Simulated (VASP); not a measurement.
# The band structure of CaF₂ by LDA, PBE and r²SCAN

Fluorite (CaF₂), cubic, space group Fm3̄m (No. 225); a = 5.462 Å. The same cell and path were run with LDA, PBE and r²SCAN in VASP. Each set has its zero at its own valence-band top.

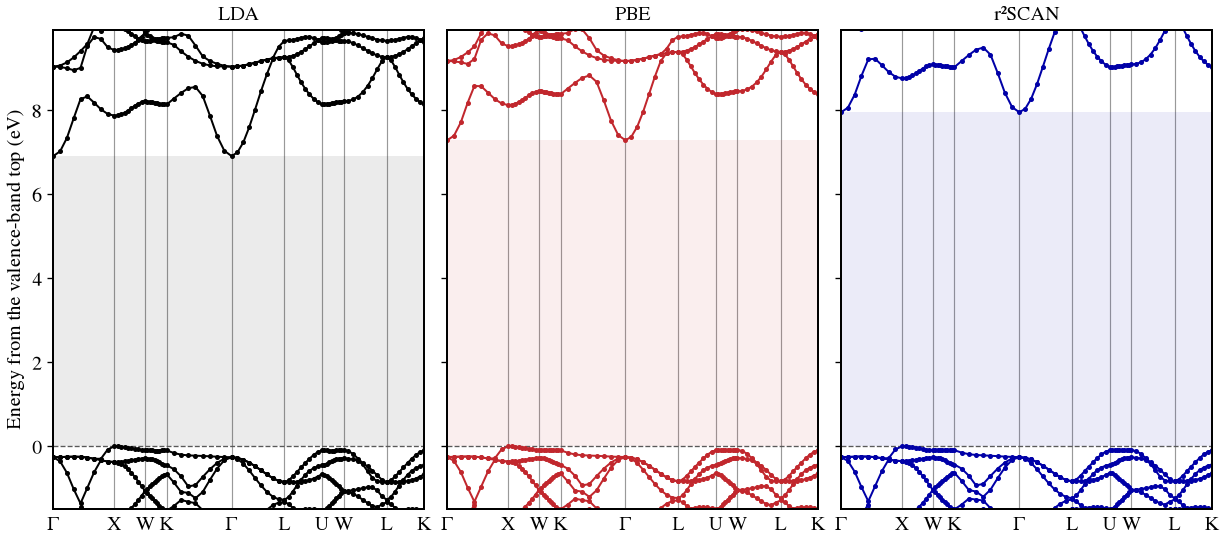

```
functional  gap on the path (eV)  smallest vertical gap (eV)  valence top  conduction bottom
       LDA                  6.91                        7.17            X                  Γ
       PBE                  7.28                        7.54            X                  Γ
    r²SCAN                  7.95                        8.21            X                  Γ
```

r²SCAN gives the widest gap on this path, 7.95 eV, and LDA the narrowest, 6.91 eV: 1.04 eV apart. Both band edges stay at the same points.

Unless a measurement is named, the values are calculated.

Run times and hardware (VASP, SCF and bands, CaF2, 3 atoms, k-mesh 8×8×8, cutoff 460 eV), all on 4 MPI ranks of AMD EPYC 7R43 (Zen 3), shared host:

| level | wall time |
| --- | --- |
| LDA | 58 s |
| PBE | 52 s |
| r2SCAN | 3.8 min |
